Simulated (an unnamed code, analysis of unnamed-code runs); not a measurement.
## V_Al-O_N (−1) in a 192-atom cell of AlN (P6_3mc)

Wanted: the geometry of V_Al-O_N at charge −1 in AlN (P6_3mc), and the states that it brings. We take a cell of 192 host atoms with 1 site emptied and 1 O put on a site of the host.

Main program and level: unnamed code; plane-wave PAW DFT, PBE; relaxation and single points of a defect supercell at fixed charge in a uniform background.

### Step 1. Set-up

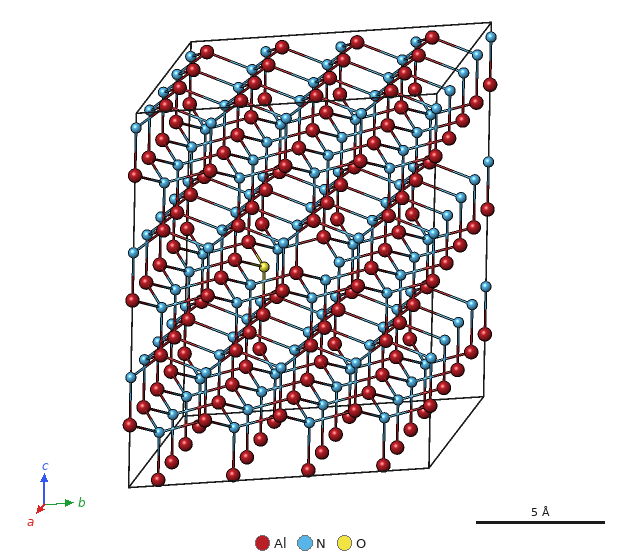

The starting structure, seen slightly off an axis (aluminium red, nitrogen blue, oxygen yellow). Some periodic images of atoms are drawn too.

The cell holds 191 atoms: 95 Al, 95 N and 1 O. Cell: a = 12.521 Å, b = 12.521 Å, c = 15.054 Å, α = 90.0°, β = 90.0°, γ = 120.0°. It derives from AlN (space group P6_3mc). Nearest the centre at fractional (0.417, 0.333, 0.499): N114 at 1.90 Å, O55 at 1.90 Å, N66 at 1.90 Å, N67 at 1.92 Å, Al109 at 3.09 Å, Al50 at 3.09 Å, Al62 at 3.09 Å, Al113 at 3.09 Å. The cell carries charge −1.

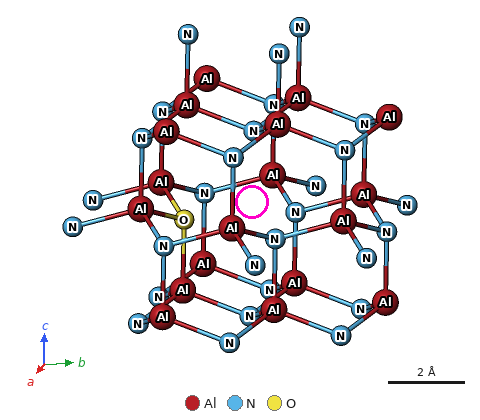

The atoms within 5 Å of the centre. A ring marks the centre wherever it is empty.

Screening for the image-charge correction: ε∞ = (4.48, 4.48, 4.70), ε0 = (8.29, 8.29, 9.84), from a response run on this crystal (DFPT, PBE) at that run's own cell.

The cell's shortest repeat is 12.5 Å.

The run is spin-polarised, with the moment locked to 1 μB.

### Step 2. Relaxing the atoms, PBE

Random displacements of about 0.05 Å break the site symmetry at the start, so that the relaxation can reach a distorted minimum if there is one. Forces are taken at the zone centre alone. The cell holds 1 electron more than the neutral one, with a uniform background that keeps it neutral on the whole. The electron count is odd, so at least one spin is unpaired; this run locks the moment at 1 μB.

Contents of qm1_M1.relax_smeared/input.yaml:

```yaml
crystal:
  lattice:
    - [3.13022621, 0.0, 0.0]
    - [-1.56511311, 2.71085542, 0.0]
    - [0.0, 0.0, 5.01798041]
  atoms:
    - { symbol: Al, position: [0.66666667, 0.33333333, 0.49722245] }
    - { symbol: Al, position: [0.33333333, 0.66666667, 0.99722245] }
    - { symbol: "N", position: [0.33333333, 0.66666667, 0.37877755] }
    - { symbol: "N", position: [0.66666667, 0.33333333, 0.87877755] }
  supercell: [4, 4, 3]
  defects: [{ vacancy: 64 }, { substitution: { at: 54, symbol: O } }]
total_charge: -1
basis:
  ecutwfc: 420
  xc_grid: 2
hamiltonian:
  xc: pbe
kpoints:
  mp_grid: { grid: [1, 1, 1] }
magnetization:
  spin_polarized: true
  initial_magnetization: 1
  spin_locking: { lock_magnetization: hard }
scf:
  occupations: { method: fermi_dirac, width: 0.01 }
  max_iter: 80
output:
  forces: true
  charged_corrections:
    epsilon: [4.48, 4.48, 4.7]
    static_epsilon: [8.29, 8.29, 9.84]
    defect_position: [0.416667, 0.333333, 0.499]
relax:
  f_tol: 0.01
  max_steps: 80
  random_displacement: { amplitude: 0.05, seed: 7 }
checkpoint:
  write: "../qm1_M1.relax_smeared.run"
  compress: false
  write_wavefunctions: true
  write_every: 100000
```

Command:

```bash
$ dft run input.yaml --threads 4 --pin off --max-ram 18841MiB --backend cpu --events-out ev --progress --plain --runs-dir out
```

Numbers of over 12 decimals in the logs are rounded to 6 here.

Log:

```text
[... repeated set-up lines and file paths are left out, and long positions are rounded to six places ...]
Engine: dft, aarch64-unknown-linux-gnu
Pseudopotentials: kind: paw
Pseudopotential: Al, paw, valence charge 3, recommended cutoff 420 eV (normal), Al.paw
Pseudopotential: N, paw, valence charge 5, recommended cutoff 420 eV (normal), N.paw
Pseudopotential: O, paw, valence charge 6, recommended cutoff 420 eV (normal), O.paw
Functional definition: PBE
  parameter kappa = 0.804
  parameter beta = 0.066725
  exchange = pbe_x(kappa = kappa, mu = beta*pi^2/3)
  correlation = pbe_c(beta = beta)
Crystal: 191 atoms, lattice volume = 2043.865 Å³
Basis set: ecut = 420 eV, 39903 PW (Γ), exchange–correlation on 180×180×216 points (8 copies of the dense FFT grid, shifted against one another)
Bands: 575, of which v1, the nominal top of the filled ones, is band 384 counted from 1 (383 counted from 0)
Symmetry: 1 space group operations
k-points: 1
Non-local potential: Al, projectors of the file, l = 0: 2, l = 1: 2, l = 2: 1
Non-local potential: N, projectors of the file, l = 0: 2, l = 1: 2, l = 2: 1
Non-local potential: O, projectors of the file, l = 0: 2, l = 1: 2, l = 2: 1
PAW form: soft (Blöchl's): semilocal exchange-correlation on the pseudo side does not see the compensation charge
PAW one-centre angular grid: Al, 110 points (default); XC on 64 Gauss nodes
PAW one-centre angular grid: N, 110 points (default); XC on 64 Gauss nodes
PAW one-centre angular grid: O, 110 points (default); XC on 64 Gauss nodes
Initial density: superposition of atomic densities (chi_scale 0.1, normalization cell, long waves kept (reshape's long-wave potential 0.35 eV rms))
Starting moments: Σ|m| = 1 μB on 191 of 191 sites
Initial wavefunctions: pseudopotential atomic-orbital guess
Functional: x = pbe(κ = 0.804, μ = 0.219515), c = pbe(β = 0.066725)
SCF iter   1: F=—  HF=-88486.173001 eV  |F-HF|=—  |Δ(HF+E_count)|=         —  Δρ=6.93e-2 (↑6.76e-2 ↓6.93e-2)  dr2=4.80e2  dr2_m=7.23e-1  M=1.000 μB ∫|m|=1.027 μB  β_m=0.30  ethr=3.10e-3  ⟨swp⟩=6.0  Hψ=4996  notcnv=0  defer=132
preconditioner: auto → Resta (q_TF=auto, 2.317 Å⁻¹)  ε∞=3.6  [insulator: Δε(μ)=0.401 eV  Ē_g=13.998 eV  σ=0.010 eV  W_gap=1.00  n_scr=436 (ndim 8)  ℏωp=22.7 eV  f_vac=0.000  D(μ)=0.00/eV (n_scr^D=0)  ε∞_Penn≈3.6]
spin=Collinear: Resta preconditioning applied to the charge; magnetization (m = ρ↑ − ρ↓) channel mixes plain (no charge-response kernel on spin).
SCF iter   2: F=—  HF=-88380.262357 eV  |F-HF|=—  |Δ(HF+E_count)|=    1.06e2  Δρ=3.32e-2 (↑3.21e-2 ↓3.32e-2)  dr2=1.08e2  dr2_m=3.58e-1  M=1.000 μB ∫|m|=1.048 μB  β_m=0.41  ethr=3.10e-3  ⟨swp⟩=2.5  Hψ=2111  notcnv=0  defer=364
SCF iter   3: F=—  HF=-88354.380255 eV  |F-HF|=—  |Δ(HF+E_count)|=    2.59e1  Δρ=1.84e-2 (↑1.57e-2 ↓1.84e-2)  dr2=1.74e1  dr2_m=3.59e-1  M=1.000 μB ∫|m|=1.102 μB  β_m=0.47  ethr=3.10e-3  ⟨swp⟩=2.0  Hψ=2106  notcnv=0  defer=368
SCF iter   4: F=—  HF=-88352.815155 eV  |F-HF|=—  |Δ(HF+E_count)|=    1.57e0  Δρ=1.16e-2 (↑8.73e-3 ↓1.16e-2)  dr2=7.11e0  dr2_m=1.63e-1  M=1.000 μB ∫|m|=1.099 μB  β_m=0.50  ethr=2.27e-3  ⟨swp⟩=3.0  Hψ=2102  notcnv=0  defer=368
SCF iter   5: F=—  HF=-88352.453119 eV  |F-HF|=—  |Δ(HF+E_count)|=   3.62e-1  Δρ=7.86e-3 (↑3.77e-3 ↓7.86e-3)  dr2=3.03e0  dr2_m=1.72e-1  M=1.000 μB ∫|m|=1.148 μB  β_m=0.44  ethr=9.28e-4  ⟨swp⟩=3.0  Hψ=1572  notcnv=0  defer=368
SCF iter   6: F=—  HF=-88352.303075 eV  |F-HF|=—  |Δ(HF+E_count)|=   1.50e-1  Δρ=6.08e-3 (↑1.56e-3 ↓6.08e-3)  dr2=1.60e0  dr2_m=1.34e-1  M=1.000 μB ∫|m|=1.121 μB  β_m=0.37  ethr=3.95e-4  ⟨swp⟩=2.5  Hψ=2097  notcnv=0  defer=368
SCF iter   7: F=—  HF=-88352.227749 eV  |F-HF|=—  |Δ(HF+E_count)|=   7.53e-2  Δρ=3.80e-3 (↑8.14e-4 ↓3.80e-3)  dr2=5.27e-1  dr2_m=6.65e-2  M=1.000 μB ∫|m|=1.121 μB  β_m=0.42  ethr=2.09e-4  ⟨swp⟩=2.0  Hψ=1362  notcnv=0  defer=368
SCF iter   8: F=—  HF=-88352.264067 eV  |F-HF|=—  |Δ(HF+E_count)|=   3.63e-2  Δρ=5.97e-3 (↑5.72e-4 ↓5.97e-3)  dr2=1.44e0  dr2_m=1.55e-1  M=1.000 μB ∫|m|=1.134 μB  β_m=0.35  ethr=6.88e-5  ⟨swp⟩=2.0  Hψ=1367  notcnv=0  defer=368  recentre
SCF iter   9: F=—  HF=-88352.238590 eV  |F-HF|=—  |Δ(HF+E_count)|=   2.55e-2  Δρ=3.06e-3 (↑3.65e-4 ↓3.06e-3)  dr2=3.53e-1  dr2_m=4.21e-2  M=1.000 μB ∫|m|=1.106 μB  β_m=0.44  ethr=6.88e-5  ⟨swp⟩=2.0  Hψ=1350  notcnv=0  defer=368
SCF iter  10: F=—  HF=-88352.242643 eV  |F-HF|=—  |Δ(HF+E_count)|=   4.05e-3  Δρ=2.63e-3 (↑1.39e-4 ↓2.63e-3)  dr2=2.64e-1  dr2_m=3.19e-2  M=1.000 μB ∫|m|=1.102 μB  β_m=0.40  ethr=4.60e-5  ⟨swp⟩=2.0  Hψ=793  notcnv=0  defer=368
SCF iter  11: F=—  HF=-88352.240383 eV  |F-HF|=—  |Δ(HF+E_count)|=   2.26e-3  Δρ=9.22e-4 (↑7.74e-5 ↓9.22e-4)  dr2=3.34e-2  dr2_m=3.85e-3  M=1.000 μB ∫|m|=1.094 μB  β_m=0.56  ethr=3.44e-5  ⟨swp⟩=1.0  Hψ=782  notcnv=0  defer=368
SCF iter  12: F=—  HF=-88352.240420 eV  |F-HF|=—  |Δ(HF+E_count)|=   3.76e-5  Δρ=2.86e-4 (↑3.90e-5 ↓2.86e-4)  dr2=2.95e-3  dr2_m=3.78e-4  M=1.000 μB ∫|m|=1.094 μB  β_m=0.66  ethr=4.36e-6  ⟨swp⟩=1.5  Hψ=783  notcnv=0  defer=368
SCF iter  13: F=—  HF=-88352.240492 eV  |F-HF|=—  |Δ(HF+E_count)|=   7.14e-5  Δρ=3.61e-4 (↑1.99e-5 ↓3.61e-4)  dr2=4.82e-3  dr2_m=6.13e-4  M=1.000 μB ∫|m|=1.095 μB  β_m=0.66  ethr=3.84e-7  ⟨swp⟩=2.0  Hψ=787  notcnv=0  defer=368
SCF iter  14: F=—  HF=-88352.240470 eV  |F-HF|=—  |Δ(HF+E_count)|=   2.13e-5  Δρ=2.32e-4 (↑6.64e-6 ↓2.32e-4)  dr2=2.05e-3  dr2_m=2.48e-4  M=1.000 μB ∫|m|=1.095 μB  β_m=0.40  ethr=3.84e-7  ⟨swp⟩=1.0  Hψ=782  notcnv=0  defer=368
SCF iter  15: F=—  HF=-88352.239722 eV  |F-HF|=—  |Δ(HF+E_count)|=   7.48e-4  Δρ=5.72e-5 (↑2.10e-6 ↓5.72e-5)  dr2=1.22e-4  dr2_m=1.52e-5  M=1.000 μB ∫|m|=1.095 μB  β_m=0.35  ethr=2.67e-7  ⟨swp⟩=1.5  Hψ=784  notcnv=0  defer=368
SCF iter  16: F=—  HF=-88352.239721 eV  |F-HF|=—  |Δ(HF+E_count)|=   1.22e-6  Δρ=2.42e-5 (↑1.20e-6 ↓2.42e-5)  dr2=2.14e-5  dr2_m=2.73e-6  M=1.000 μB ∫|m|=1.095 μB  β_m=0.60  ethr=1.60e-8  ⟨swp⟩=1.0  Hψ=782  notcnv=0  defer=368
SCF iter  17: F=—  HF=-88352.239720 eV  |F-HF|=—  |Δ(HF+E_count)|=   2.26e-7  Δρ=5.98e-6 (↑7.49e-7 ↓5.98e-6)  dr2=1.24e-6  dr2_m=1.77e-7  M=1.000 μB ∫|m|=1.095 μB  β_m=0.73  ethr=3.26e-10  ⟨swp⟩=2.0  Hψ=2521  notcnv=0
SCF iter  18: F=—  HF=-88352.239720 eV  |F-HF|=—  |Δ(HF+E_count)|=  7.57e-10  Δρ=3.44e-6 (↑4.40e-7 ↓3.44e-6)  dr2=4.51e-7  dr2_m=5.50e-8  M=1.000 μB ∫|m|=1.095 μB  β_m=0.60  ethr=1.61e-10  ⟨swp⟩=2.5  Hψ=1927  notcnv=0
SCF iter  19: F=-88352.239720 eV  HF=-88352.239720 eV  |F-HF|=2.30e-9  |Δ(HF+E_count)|=   7.00e-9  Δρ=2.69e-7 (↑1.25e-7 ↓2.69e-7)  dr2=3.14e-9  dr2_m=2.71e-10  M=1.000 μB ∫|m|=1.095 μB  ethr=5.89e-11  ⟨swp⟩=2.0  Hψ=1739  notcnv=0
[...]
relax step   4: F+E_penalty+E_count = -88358.32905387 eV  Δ(F+E_penalty+E_count) = -1.869e-2 eV  max|allowed force component| = 1.507e-1 eV/Å  Δτ_max = 0.0396 Å  (14 SCF iters, dr2 threshold 9.86e-6 eV, accepted)
relax step   5: F+E_penalty+E_count = -88358.33560937 eV  Δ(F+E_penalty+E_count) = -6.556e-3 eV  max|allowed force component| = 5.778e-2 eV/Å  Δτ_max = 0.0159 Å  (15 SCF iters, dr2 threshold 1.72e-6 eV, accepted)
relax step   6: F+E_penalty+E_count = -88358.33627743 eV  Δ(F+E_penalty+E_count) = -6.681e-4 eV  max|allowed force component| = 1.517e-2 eV/Å  Δτ_max = 0.0055 Å  (12 SCF iters, dr2 threshold 4.91e-7 eV, accepted)
SCF iter   1: F=—  HF=-88358.337140 eV  |F-HF|=—  |Δ(HF+E_count)|=         —  Δρ=2.36e-4 (↑2.13e-5 ↓2.36e-4)  dr2=2.26e-3  dr2_m=2.57e-4  M=1.000 μB ∫|m|=1.092 μB  β_m=0.30  ethr=1.08e-6  ⟨swp⟩=4.0  Hψ=2464  notcnv=0  defer=368
SCF iter   2: F=—  HF=-88358.337994 eV  |F-HF|=—  |Δ(HF+E_count)|=   8.54e-4  Δρ=1.18e-3 (↑5.00e-5 ↓1.18e-3)  dr2=5.75e-2  dr2_m=6.11e-3  M=1.000 μB ∫|m|=1.093 μB  β_m=0.18  ethr=2.95e-7  ⟨swp⟩=2.0  Hψ=1906  notcnv=0  defer=368  recentre
SCF iter   3: F=—  HF=-88358.337100 eV  |F-HF|=—  |Δ(HF+E_count)|=   8.95e-4  Δρ=3.05e-5 (↑1.68e-5 ↓3.05e-5)  dr2=5.05e-5  dr2_m=4.38e-6  M=1.000 μB ∫|m|=1.092 μB  β_m=0.42  ethr=2.95e-7  ⟨swp⟩=2.0  Hψ=1364  notcnv=0  defer=368
SCF iter   4: F=—  HF=-88358.336392 eV  |F-HF|=—  |Δ(HF+E_count)|=   7.08e-4  Δρ=2.31e-4 (↑9.52e-6 ↓2.31e-4)  dr2=2.30e-3  dr2_m=2.39e-4  M=1.000 μB ∫|m|=1.092 μB  β_m=0.42  ethr=6.59e-9  ⟨swp⟩=2.5  Hψ=1398  notcnv=0  defer=368
SCF iter   5: F=—  HF=-88358.336353 eV  |F-HF|=—  |Δ(HF+E_count)|=   3.87e-5  Δρ=1.19e-5 (↑3.43e-6 ↓1.19e-5)  dr2=6.33e-6  dr2_m=7.09e-7  M=1.000 μB ∫|m|=1.092 μB  β_m=0.61  ethr=6.59e-9  ⟨swp⟩=2.0  Hψ=1364  notcnv=0  defer=368
SCF iter   6: F=—  HF=-88358.336353 eV  |F-HF|=—  |Δ(HF+E_count)|=   8.57e-8  Δρ=9.68e-6 (↑1.29e-6 ↓9.68e-6)  dr2=4.10e-6  dr2_m=4.46e-7  M=1.000 μB ∫|m|=1.092 μB  β_m=0.69  ethr=8.26e-10  ⟨swp⟩=2.0  Hψ=787  notcnv=0  defer=368
SCF iter   7: F=—  HF=-88358.336353 eV  |F-HF|=—  |Δ(HF+E_count)|=   5.11e-8  Δρ=2.33e-6 (↑5.93e-7 ↓2.33e-6)  dr2=2.20e-7  dr2_m=2.30e-8  M=1.000 μB ∫|m|=1.092 μB  β_m=0.63  ethr=5.34e-10  ⟨swp⟩=1.5  Hψ=785  notcnv=0  defer=368
SCF iter   8: F=—  HF=-88358.336353 eV  |F-HF|=—  |Δ(HF+E_count)|=   2.26e-9  Δρ=2.04e-6 (↑1.77e-7 ↓2.04e-6)  dr2=1.67e-7  dr2_m=1.91e-8  M=1.000 μB ∫|m|=1.092 μB  β_m=0.75  ethr=1.30e-11  ⟨swp⟩=3.0  Hψ=2237  notcnv=0
SCF iter   9: F=-88358.336353 eV  HF=-88358.336353 eV  |F-HF|=3.51e-9  |Δ(HF+E_count)|=  9.75e-10  Δρ=3.15e-7 (↑8.18e-8 ↓3.15e-7)  dr2=4.55e-9  dr2_m=4.25e-10  M=1.000 μB ∫|m|=1.092 μB  ethr=1.30e-11  ⟨swp⟩=1.5  Hψ=1943  notcnv=0
SCF 7 converged in 9 iterations: F = -88358.336353 eV  dr2 = 4.55e-9
relax step   7: F+E_penalty+E_count = -88358.33635277 eV  Δ(F+E_penalty+E_count) = -7.534e-5 eV  max|allowed force component| = 4.265e-3 eV/Å  Δτ_max = 0.0017 Å  (9 SCF iters, accepted)
NSCF: frozen V_eff on 1 k-points
the band table was solved once a step of the walk had ended and its energy, with any forces and stress, was formed, with the checks that follow a solve (5167 applications of the Hamiltonian). They found nothing against the state; [...]
SCF converged after 9 iterations
Stability checked in part: among states of this total moment the steps that led to this state did not find it unstable. No probe was made; neither looks for a lower state of another moment (fixed_total_moment; see scf.lower_state_search)
Magnetization: 1.0000 μB (384.0000 up, 383.0000 down)
Absolute magnetization: 1.0945 μB (∫|ρ↑−ρ↓|, with the PAW one-centre terms)
Spin contamination: 0.0038 ħ² per cell (⟨S²⟩ above its minimum at these occupations)
Per-site moments (μB) at R_I (Å): [(-4.5650673502780864e-7, 0.784299), (-3.3467595472674475e-6, 0.781381), (0.000636707, 0.783947), [... 188 left out ...]
Free energy (F): -88358.336353 eV
Harris-Foulkes:  -88358.336353 eV  (|F-HF|=3.51e-9)
Internal energy: -88358.325463 eV  (E = F + TS)
E sigma→0 (E₀):  -88358.330908 eV
Entropy (-TS):   -0.010890 eV (-0.057 meV/atom)
Fermi energy:    7.965329 (↑ 9.252602, ↓ 7.965329) eV
--- Per-component energies (eV) ---
  E_band       = 1260.326960
  E_kinetic    = 15270.210542
  E_local      = -22074.649285  (includes V_loc(G=0)·N_el)
  E_nonlocal   = 5299.067813
  E_hartree    = 7668.385821
  E_xc         = -9736.140991
  E_vxc        = -10334.760442  (∫ρ·V_xc dr)
  E_paw        = -56689.047500  (= ΣΔE_a)
  E_vpaw       = -2236.325528  (= ΣTr[D̂ρ^β])
  E_aug_tail   = 0.011803  (compensation charges beyond the density's cutoff)
  E_ewald      = -28096.163665
  E_smearing   = -0.010890  (= −TS)
  E_closure    = 0.000000  (closes the sum)
  E_deformation_potential = -16.723448  (in the stress; not in F)
  Σ components = -88358.336353   (vs F -88358.336353, Δ=0.00e0)
--- Forces (eV/Å), atoms counted from 1 ---
  atom   1  Al     0.00053633    -0.00005589    -0.00048913
  atom   2  Al     0.00000837    -0.00092649    -0.00036281
  [... 47 atoms left out ...]
  atom  50  Al     0.00043911    -0.00081709     0.00040310
  [... 3 atoms left out ...]
  atom  54  Al     0.00040621    -0.00151055     0.00001748
  atom  55  O     -0.00050776     0.00052031     0.00013441
  [... 6 atoms left out ...]
  atom  62  Al     0.00167052    -0.00087336    -0.00426168
  [... 2 atoms left out ...]
  atom  65  Al    -0.00028913     0.00034675     0.00090734
  atom  66  N      0.00006336    -0.00055652     0.00160610
  atom  67  N     -0.00187117     0.00049666     0.00142265
  [... 41 atoms left out ...]
  atom 109  Al     0.00136863     0.00043917     0.00368414
  [... 3 atoms left out ...]
  atom 113  Al     0.00136642     0.00062546    -0.00093064
  atom 114  N     -0.00053636    -0.00030669    -0.00001742
  [... 77 atoms left out ...]
  max |Σ_I F_I| component: 5.87e-4 eV/Å
--- Charged-cell corrections in eV (Makov–Payne, q = -1.000 e, ε = [8.290, 8.290, 9.840]) ---
  F (periodic)     = -88358.336353  (uncorrected; the corrections below are reported, never added to it)
  E_corr1          = +0.183041  (monopole, q²α_M/2ε̄L, of the cell on which ε is isotropic)
  F Makov-Payne    = -88358.153312  (F + E_corr1; no measured alignment; for a localised charge, not one spread in a band: unchecked)
  no potential alignment in this run, which stands beside a crystal: run the host's input off dft write-host-input, and read the two finished runs by dft place-levels (neither reads a slab, a wire or a sheet, whose cell leaves a vacuum)
--- Band table (eV) ---
  k-point 0 ↑: bands = ["-11.1128", "-8.2084", "-7.8191", "-7.7822", [... 567 left out ...] "17.2725", "17.3195", "17.4515", "17.4565"]
  k-point 0 ↓: bands = ["-11.1122", "-8.2059", "-7.8178", "-7.7763", [... 567 left out ...] "17.2834", "17.3255", "17.4542", "17.4575"]
--- Relaxed structure (7 steps of the walk, 7 accepted, 0 SCFs on fresh bases) ---
  F+E_penalty+E_count = -88358.33635277 eV   max|allowed force component| = 4.265e-3 eV/Å
  atoms:
    - { symbol: Al, position: [0.166901, 0.083534, 0.165460] }
    - { symbol: Al, position: [0.083991, 0.167496, 0.331947] }
    [... 47 atoms left out ...]
    - { symbol: Al, position: [0.333190, 0.166276, 0.331702] }
    [... 3 atoms left out ...]
    - { symbol: Al, position: [0.334566, 0.169002, 0.666812] }
    - { symbol: O, position: [0.320825, 0.141528, 0.452791] }
    [... 6 atoms left out ...]
    - { symbol: Al, position: [0.333986, 0.416947, 0.333725] }
    [... 2 atoms left out ...]
    - { symbol: Al, position: [0.334627, 0.416592, 0.665092] }
    - { symbol: N, position: [0.325027, 0.426272, 0.455519] }
    - { symbol: N, position: [0.416788, 0.333391, 0.643945] }
    [... 41 atoms left out ...]
    - { symbol: Al, position: [0.583037, 0.416934, 0.333671] }
    [... 3 atoms left out ...]
    - { symbol: Al, position: [0.582117, 0.416604, 0.665132] }
    - { symbol: N, position: [0.601416, 0.426297, 0.455521] }
    [... 77 atoms left out ...]
```

The job ended after 9 min (4 threads of Arm Neoverse V2, shared host; peak memory 6.3 GiB; 36 min of CPU time).

(Continued in part 2 of 2.)

[Logs are printed without paths, hosts, clocks, repeated set-up lines and the standing remarks that a program may print on its own settings, such as how far it seeks lower states.]

[Hosts, paths, dates, database ids (printed as entryN), source tags and the programs' standing remarks are cut or masked in the printed files.]

[A defect's name tells the site on which it was built; relaxed atoms can leave that site.]

[For some hosts the program warned that the k-mesh of the response run may be too coarse for force constants and the static dielectric constant; such warnings are not shown here.]
